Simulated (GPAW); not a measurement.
SnTe (Fm-3m), treated twice.

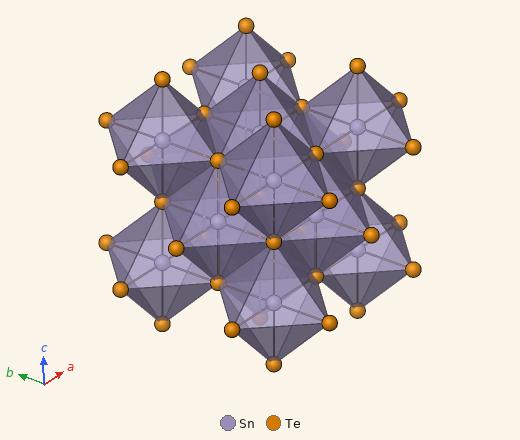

The structure (tin purple, tellurium orange). Some periodic images of atoms are drawn too.

The database entry behind the starting cell differs from later determinations by our own check (about 0.3 % short), so it need not match the best structure at ambient conditions.

It takes space group Fm-3m (No. 225, cubic). The conventional cell has a = 6.302 Å, b = 6.302 Å, c = 6.302 Å, α = 90.00°, β = 90.00°, γ = 90.00°. Nearest to Sn lie 6 Te at 3.15 Å. Te has 6 Sn at 3.15 Å nearest. Farther neighbours and most contacts between anions are not listed.

```xyz
2
Lattice="0.0000 3.1508 3.1508 3.1508 0.0000 3.1508 3.1508 3.1508 0.0000" Properties=species:S:1:pos:R:3 pbc="T T T"
Sn    0.0000    0.0000    0.0000
Te    3.1508    3.1508    3.1508
```

The cell and positions come from the Crystallography Open Database and are kept as given unless a step says otherwise. Spin-orbit coupling is left out unless a run names it.

The first (GPAW, G0W0 on PBE, PAW, 4×4×4 mesh, 260 bands, screening to 150 eV, Godby-Needs plasmon pole) moved the gap on the mesh from 0.11 eV to 0.21 eV.

What gap does the second give (GPAW, G0W0 on PBE, PAW, 4×4×4 mesh, 260 bands, screening to 150 eV, full frequency, Hilbert transform)?

0.17 eV, that is −0.04 eV from the first. These two treatments agree here; that need not hold for other pole counts or grids.

These stock PAW sets were not made for GW; the filled d or f shell of Te lies in the frozen core, which bears on start and correction.

In the G0W0 run levels were corrected at 2 k points alone, so a gap called «on the mesh» is the least over those, and an edge elsewhere would be missed.

Wall times in the study that this comes from, which may hold more runs than are used here (GPAW, PBE, SnTe, 2 atoms, k-mesh 4×4×4, cutoff 450 eV), all on 8 MPI ranks of Intel Xeon at 2.60GHz (Ice Lake), shared host:

| run | bands | screening cutoff | frequencies | wall time |
| --- | --- | --- | --- | --- |
| states at fixed density | 270 | – | – | 7.4 s |
| G0W0 | 260 | 150 eV | plasmon pole | 75 s |
| G0W0 | 260 | 150 eV | full frequency | 2.1 min |

Each time is that of one step. Some steps read the files of earlier runs, which need not all be listed here.

[Paths, hosts, dates, memory and timing lines, banners, echoed tables and standing remarks are left out of the program output.]

[Logs are printed without paths, hosts, clocks, repeated set-up lines and the standing remarks that a program may print on its own settings, such as how far it seeks lower states.]

[Runs of the session that timed out or met a known fault of the program may be left out.]

[Hosts, paths, dates, database ids (printed as entryN), source tags and the programs' standing remarks are cut or masked in the printed files.]
